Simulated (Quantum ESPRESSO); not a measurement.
# The crystal structure of CaMn₂P₂

CaMn₂P₂, trigonal, space group P3̄m1 (No. 164); a = 3.839 Å and c = 6.611 Å. The picture shows the structure after relaxing cell and atoms with PBEsol in Quantum ESPRESSO.

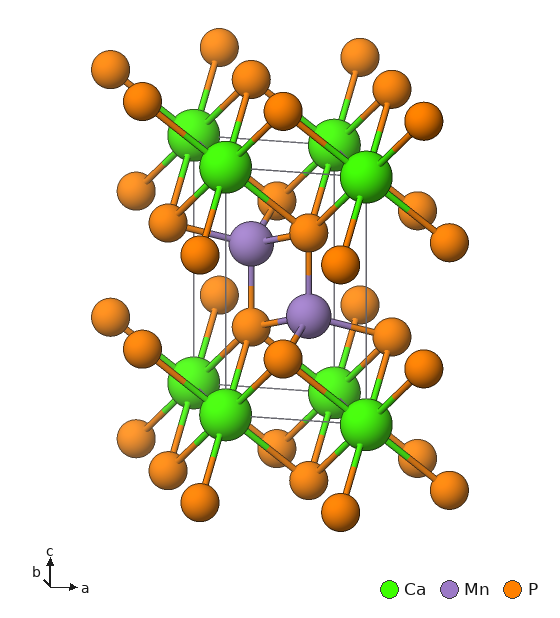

The frame is the conventional cell. Atoms beyond the cell are drawn where they complete the neighbours of those inside.

## Questions

1. By how many P atoms is Ca surrounded, and in which shape?
2. How many P atoms surround each Mn, and how are they arranged?

## Answers

1. Six P, at the corners of a distorted octahedron, 2.90 Å away.
2. Four P, at the corners of a tetrahedron, 2.22–2.31 Å away.

Run time: 17 min on 4 MPI ranks of Arm Neoverse V2, shared host (Quantum ESPRESSO's pw.x, cell relaxation, PBEsol, spin-polarised, CaMn2P2, 5 atoms, k-mesh 12×12×6, cutoff 612.3 eV).

[This study's Quantum ESPRESSO runs used version 7.5.]
